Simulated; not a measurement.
# CaS: infrared lines

Oldhamite (CaS, space group Fm3̄m, No. 225), a = 5.564 Å. The modes were computed with LDA by linear response (a plane-wave cutoff of 420 eV and 8 × 8 × 8 k-points), at the computed lattice constants. Each line is drawn with a width of 12 cm⁻¹, chosen for the plot; the lines are those of transverse modes, and the longitudinal ones of polar modes lie higher.

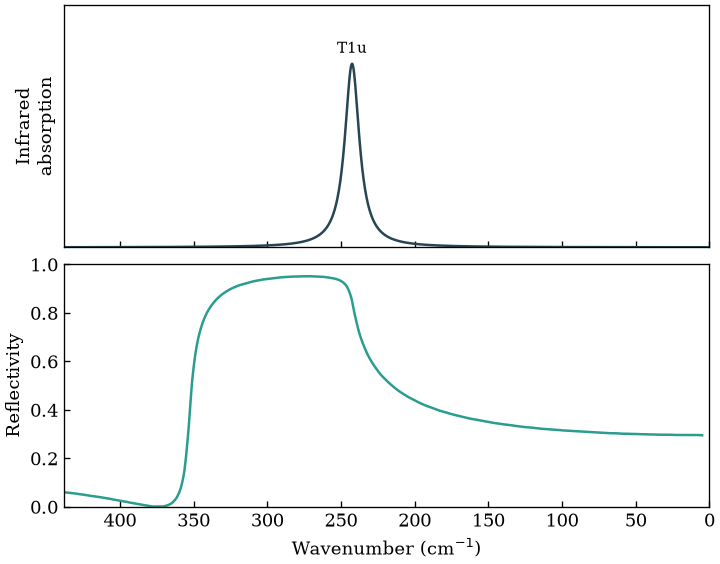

With two atoms in the primitive cell there are 3 optical modes. The two transverse ones lie at 242.5 cm⁻¹; the longitudinal one is lifted by its electric field. The vibrations raise the dielectric constant from 5.40 (electrons alone) to 11.43. By the Lyddane–Sachs–Teller relation the longitudinal partner of the single infrared mode then lies at 353 cm⁻¹. More than 80 % of the light is reflected from about 240 to 340 cm⁻¹: the reststrahlen band. The reflectivity treats each mode as an oscillator whose damping is assumed to be 2 % of its frequency.

The run (DFPT phonons, LDA, CaS, 2 atoms, k-mesh 8×8×8, cutoff 420 eV) took 6.4 s on 4 threads of Arm Neoverse V2, shared host.
